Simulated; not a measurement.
C4H2F4: molecular dynamics (part 1 of 2)

C4H2F4, SMILES FC1=C(F)C(F)C1F, computed with RKS revPBE/def2-SVP.

The geometry comes from this level: PBE0-D4/def2-TZVP. Figures and captions count atoms from 1; the log counts them from 0 in places.

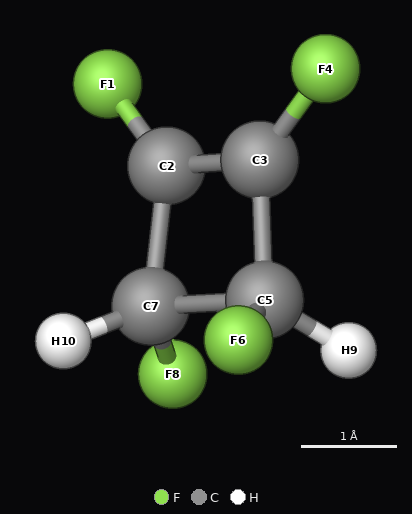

Fig. 1: The starting structure (ball-and-stick view, seen at a tilt; atoms are numbered from 1 in the order of the input). Bond lengths as drawn: C–C 1.33 to 1.56 Å, C–F 1.31 to 1.37 Å and C–H 1.09 Å.

## The input
```yaml
crystal:
  periodic: [false, false, false]
  atoms:
    - {symbol: F, position_ang: [0.356114, -2.327366, 0.625018]}
    - {symbol: C, position_ang: [0.069729, -1.094274, 0.293971]}
    - {symbol: C, position_ang: [-1.025531, -0.449311, -0.100523]}
    - {symbol: F, position_ang: [-2.289634, -0.758025, -0.237802]}
    - {symbol: C, position_ang: [-0.317247, 0.842717, -0.329372]}
    - {symbol: F, position_ang: [-0.748416, 1.893817, 0.438783]}
    - {symbol: C, position_ang: [0.944636, 0.110153, 0.208890]}
    - {symbol: F, position_ang: [1.984934, 0.019620, -0.680156]}
    - {symbol: H, position_ang: [-0.211842, 1.183861, -1.361453]}
    - {symbol: H, position_ang: [1.320356, 0.527510, 1.145545]}
basis:
  gaussian: {orbitals: def2-SVP}
hamiltonian: {xc: {name: revPBE}}
md: {timestep: 0.5 fs, n_steps: 50, ensemble: nvt_nose_hoover, temperature: 1000, initial_velocities: maxwell_boltzmann, seed: 738}
```

Run on 4 threads of Arm Neoverse V1, 23 GiB of memory available, shared host.

Launched with:
```bash
dft run in.yaml --threads 4 --pin off --events-out ev --progress --plain --max-ram 11315MiB
```

## Output
```
Functional definition: revPBE
  name "revPBE"
  cite "Zhang & Yang, Phys. Rev. Lett. 80, 890 (1998) doi:10.1103/PhysRevLett.80.890"
  cite "Perdew, Burke & Ernzerhof, Phys. Rev. Lett. 77, 3865 (1996) doi:10.1103/PhysRevLett.77.3865"
  parameter kappa = 1.245
  parameter beta = 0.06672455060314922
  exchange = pbe_x(kappa = kappa, mu = beta*pi^2/3)
  correlation = pbe_c(beta = beta)
1340 factors; their error is unknown
mean field evaluation 1: about -15025.5658 eV, gradient 4.3e1 eV
mean field evaluation 2: about -15024.7722 eV, gradient 4.6e1 eV
mean field evaluation 4: about -15029.6220 eV, gradient 3.2e0 eV
mean field evaluation 8: about -15029.6382 eV, gradient 4.7e-2 eV
mean field evaluation 16: about -15029.5267 eV, gradient 9.5e-5 eV
mean field -15029.52670784 eV, -552.3249191341 hartree, gradient 3.3e-5 eV, S^2 0.000000; 0 other end points of the search recorded, 0 dependent functions left out
the calculation of the forces begins
reference -15029.52673444 eV, -552.3249201115 hartree; 31, 31 occupied and 91, 91 virtual orbitals, 1340 factors
md step     0: t =     0.00 fs  T =  1000.0 K  F+E_penalty+E_count = -15029.52670784 eV  E_kin = 1.034080 eV  conserved = -15028.49262785 eV  (28 SCF iters)
these checks for a lower state are left out or cut short: starts, cluster_reference, orbital_swaps, neighbouring_geometries, increment
1340 factors; their error is unknown
mean field -15029.48983514 eV, -552.3235640874 hartree, gradient 2.2e-5 eV, S^2 0.000000; 0 other end points of the search recorded, 0 dependent functions left out
the calculation of the forces begins
reference -15029.48986176 eV, -552.3235650657 hartree; 31, 31 occupied and 91, 91 virtual orbitals, 1340 factors
md step     1: t =     0.50 fs  T =   964.7 K  F+E_penalty+E_count = -15029.48983514 eV  E_kin = 0.997546 eV  conserved = -15028.49228980 eV  (31 SCF iters)
[... from here on the SCF iterations and repeated set-up lines of each step are left out, up to the last step ...]
md step     2: t =     1.00 fs  T =   910.9 K  F+E_penalty+E_count = -15029.43375114 eV  E_kin = 0.941955 eV  conserved = -15028.49179873 eV  (32 SCF iters)
md step     3: t =     1.50 fs  T =   846.3 K  F+E_penalty+E_count = -15029.36645457 eV  E_kin = 0.875179 eV  conserved = -15028.49128393 eV  (32 SCF iters)
md step     4: t =     2.00 fs  T =   778.9 K  F+E_penalty+E_count = -15029.29623789 eV  E_kin = 0.805397 eV  conserved = -15028.49086151 eV  (32 SCF iters)
md step     5: t =     2.50 fs  T =   715.0 K  F+E_penalty+E_count = -15029.22990243 eV  E_kin = 0.739358 eV  conserved = -15028.49058419 eV  (32 SCF iters)
md step     6: t =     3.00 fs  T =   659.1 K  F+E_penalty+E_count = -15029.17191132 eV  E_kin = 0.681537 eV  conserved = -15028.49044166 eV  (32 SCF iters)
md step     7: t =     3.50 fs  T =   613.3 K  F+E_penalty+E_count = -15029.12453661 eV  E_kin = 0.634251 eV  conserved = -15028.49039037 eV  (32 SCF iters)
md step     8: t =     4.00 fs  T =   578.6 K  F+E_penalty+E_count = -15029.08851535 eV  E_kin = 0.598271 eV  conserved = -15028.49039586 eV  (32 SCF iters)
md step     9: t =     4.50 fs  T =   554.5 K  F+E_penalty+E_count = -15029.06361783 eV  E_kin = 0.573381 eV  conserved = -15028.49044536 eV  (32 SCF iters)
md step    10: t =     5.00 fs  T =   540.2 K  F+E_penalty+E_count = -15029.04889917 eV  E_kin = 0.558638 eV  conserved = -15028.49053634 eV  (32 SCF iters)
md step    11: t =     5.50 fs  T =   534.3 K  F+E_penalty+E_count = -15029.04277058 eV  E_kin = 0.552462 eV  conserved = -15028.49066333 eV  (32 SCF iters)
md step    12: t =     6.00 fs  T =   534.5 K  F+E_penalty+E_count = -15029.04310938 eV  E_kin = 0.552748 eV  conserved = -15028.49080701 eV  (32 SCF iters)
md step    13: t =     6.50 fs  T =   538.8 K  F+E_penalty+E_count = -15029.04752092 eV  E_kin = 0.557128 eV  conserved = -15028.49094377 eV  (33 SCF iters)
md step    14: t =     7.00 fs  T =   544.7 K  F+E_penalty+E_count = -15029.05366749 eV  E_kin = 0.563281 eV  conserved = -15028.49105578 eV  (33 SCF iters)
md step    15: t =     7.50 fs  T =   550.4 K  F+E_penalty+E_count = -15029.05953046 eV  E_kin = 0.569195 eV  conserved = -15028.49113730 eV  (32 SCF iters)
md step    16: t =     8.00 fs  T =   554.4 K  F+E_penalty+E_count = -15029.06351691 eV  E_kin = 0.573273 eV  conserved = -15028.49119257 eV  (33 SCF iters)
md step    17: t =     8.50 fs  T =   555.4 K  F+E_penalty+E_count = -15029.06442684 eV  E_kin = 0.574307 eV  conserved = -15028.49122902 eV  (51 SCF iters)
md step    18: t =     9.00 fs  T =   552.6 K  F+E_penalty+E_count = -15029.06138167 eV  E_kin = 0.571415 eV  conserved = -15028.49124915 eV  (33 SCF iters)
md step    19: t =     9.50 fs  T =   545.5 K  F+E_penalty+E_count = -15029.05384409 eV  E_kin = 0.564069 eV  conserved = -15028.49124121 eV  (33 SCF iters)
md step    20: t =    10.00 fs  T =   534.1 K  F+E_penalty+E_count = -15029.04182812 eV  E_kin = 0.552308 eV  conserved = -15028.49118069 eV  (34 SCF iters)
md step    21: t =    10.50 fs  T =   519.4 K  F+E_penalty+E_count = -15029.02627019 eV  E_kin = 0.537089 eV  conserved = -15028.49104390 eV  (33 SCF iters)
md step    22: t =    11.00 fs  T =   503.5 K  F+E_penalty+E_count = -15029.00936524 eV  E_kin = 0.520609 eV  conserved = -15028.49082791 eV  (33 SCF iters)
md step    23: t =    11.50 fs  T =   489.6 K  F+E_penalty+E_count = -15028.99455198 eV  E_kin = 0.506268 eV  conserved = -15028.49057119 eV  (34 SCF iters)
md step    24: t =    12.00 fs  T =   481.6 K  F+E_penalty+E_count = -15028.98586323 eV  E_kin = 0.498020 eV  conserved = -15028.49035442 eV  (33 SCF iters)
md step    25: t =    12.50 fs  T =   482.7 K  F+E_penalty+E_count = -15028.98665156 eV  E_kin = 0.499126 eV  conserved = -15028.49027159 eV  (33 SCF iters)
md step    26: t =    13.00 fs  T =   493.9 K  F+E_penalty+E_count = -15028.99814830 eV  E_kin = 0.510767 eV  conserved = -15028.49037917 eV  (34 SCF iters)
md step    27: t =    13.50 fs  T =   513.7 K  F+E_penalty+E_count = -15029.01861165 eV  E_kin = 0.531225 eV  conserved = -15028.49065711 eV  (34 SCF iters)
md step    28: t =    14.00 fs  T =   537.9 K  F+E_penalty+E_count = -15029.04363505 eV  E_kin = 0.556190 eV  conserved = -15028.49101396 eV  (33 SCF iters)
md step    29: t =    14.50 fs  T =   561.0 K  F+E_penalty+E_count = -15029.06754893 eV  E_kin = 0.580115 eV  conserved = -15028.49132824 eV  (34 SCF iters)
md step    30: t =    15.00 fs  T =   578.3 K  F+E_penalty+E_count = -15029.08525347 eV  E_kin = 0.597985 eV  conserved = -15028.49151227 eV  (33 SCF iters)
md step    31: t =    15.50 fs  T =   586.7 K  F+E_penalty+E_count = -15029.09362228 eV  E_kin = 0.606703 eV  conserved = -15028.49153434 eV  (33 SCF iters)
md step    32: t =    16.00 fs  T =   585.7 K  F+E_penalty+E_count = -15029.09203117 eV  E_kin = 0.605612 eV  conserved = -15028.49142055 eV  (33 SCF iters)
md step    33: t =    16.50 fs  T =   576.5 K  F+E_penalty+E_count = -15029.08201830 eV  E_kin = 0.596188 eV  conserved = -15028.49122757 eV  (33 SCF iters)
md step    34: t =    17.00 fs  T =   562.1 K  F+E_penalty+E_count = -15029.06643661 eV  E_kin = 0.581216 eV  conserved = -15028.49101800 eV  (33 SCF iters)
md step    35: t =    17.50 fs  T =   545.3 K  F+E_penalty+E_count = -15029.04848325 eV  E_kin = 0.563840 eV  conserved = -15028.49084252 eV  (33 SCF iters)
md step    36: t =    18.00 fs  T =   528.7 K  F+E_penalty+E_count = -15029.03088214 eV  E_kin = 0.546750 eV  conserved = -15028.49073435 eV  (34 SCF iters)
md step    37: t =    18.50 fs  T =   514.1 K  F+E_penalty+E_count = -15029.01534051 eV  E_kin = 0.531641 eV  conserved = -15028.49070691 eV  (33 SCF iters)
md step    38: t =    19.00 fs  T =   501.9 K  F+E_penalty+E_count = -15029.00231393 eV  E_kin = 0.518972 eV  conserved = -15028.49075649 eV  (33 SCF iters)
md step    39: t =    19.50 fs  T =   491.3 K  F+E_penalty+E_count = -15028.99106338 eV  E_kin = 0.508027 eV  conserved = -15028.49086200 eV  (33 SCF iters)
md step    40: t =    20.00 fs  T =   480.9 K  F+E_penalty+E_count = -15028.97999109 eV  E_kin = 0.497245 eV  conserved = -15028.49098711 eV  (33 SCF iters)
md step    41: t =    20.50 fs  T =   468.8 K  F+E_penalty+E_count = -15028.96722589 eV  E_kin = 0.484803 eV  conserved = -15028.49108330 eV  (33 SCF iters)
md step    42: t =    21.00 fs  T =   453.9 K  F+E_penalty+E_count = -15028.95139427 eV  E_kin = 0.469377 eV  conserved = -15028.49109791 eV  (34 SCF iters)
md step    43: t =    21.50 fs  T =   436.1 K  F+E_penalty+E_count = -15028.93242831 eV  E_kin = 0.450935 eV  conserved = -15028.49099240 eV  (34 SCF iters)
md step    44: t =    22.00 fs  T =   417.1 K  F+E_penalty+E_count = -15028.91213608 eV  E_kin = 0.431284 eV  conserved = -15028.49076466 eV  (33 SCF iters)
md step    45: t =    22.50 fs  T =   400.4 K  F+E_penalty+E_count = -15028.89419133 eV  E_kin = 0.414047 eV  conserved = -15028.49046643 eV  (33 SCF iters)
md step    46: t =    23.00 fs  T =   390.5 K  F+E_penalty+E_count = -15028.88329081 eV  E_kin = 0.403822 eV  conserved = -15028.49019948 eV  (33 SCF iters)
md step    47: t =    23.50 fs  T =   391.3 K  F+E_penalty+E_count = -15028.88356966 eV  E_kin = 0.404638 eV  conserved = -15028.49007951 eV  (33 SCF iters)
md step    48: t =    24.00 fs  T =   404.5 K  F+E_penalty+E_count = -15028.89684306 eV  E_kin = 0.418251 eV  conserved = -15028.49017691 eV  (52 SCF iters)
md step    49: t =    24.50 fs  T =   428.5 K  F+E_penalty+E_count = -15028.92153777 eV  E_kin = 0.443117 eV  conserved = -15028.49047648 eV  (33 SCF iters)
these checks for a lower state are left out or cut short: starts, cluster_reference, orbital_swaps, neighbouring_geometries, increment
1340 factors; their error is unknown
mean field evaluation 416: about -15029.0661 eV, gradient 5.6e-3 eV
mean field -15028.95292917 eV, -552.3038331567 hartree, gradient 1.9e-5 eV, S^2 0.000000; 0 other end points of the search recorded, 0 dependent functions left out
the calculation of the forces begins
reference -15028.95295549 eV, -552.3038341239 hartree; 31, 31 occupied and 91, 91 virtual orbitals, 1340 factors
1340 factors; their error is unknown
mean field evaluation 448: about -15028.9529 eV, gradient 1.2e-5 eV
mean field -15028.95292917 eV, -552.3038331567 hartree, gradient 1.9e-5 eV, S^2 0.000000; 1 other end points of the search recorded, 0 dependent functions left out
the calculation of the forces begins
reference -15028.95295549 eV, -552.3038341239 hartree; 31, 31 occupied and 91, 91 virtual orbitals, 1340 factors
md step    50: t =    25.00 fs  T =   459.0 K  F+E_penalty+E_count = -15028.95292917 eV  E_kin = 0.474619 eV  conserved = -15028.49088145 eV  (52 SCF iters)
```

Time and hardware: the run behind this (10 atoms in its input) needed 68 s on 4 threads of Arm Neoverse V1. The machine was shared, so the time is rough. The program was a development build.
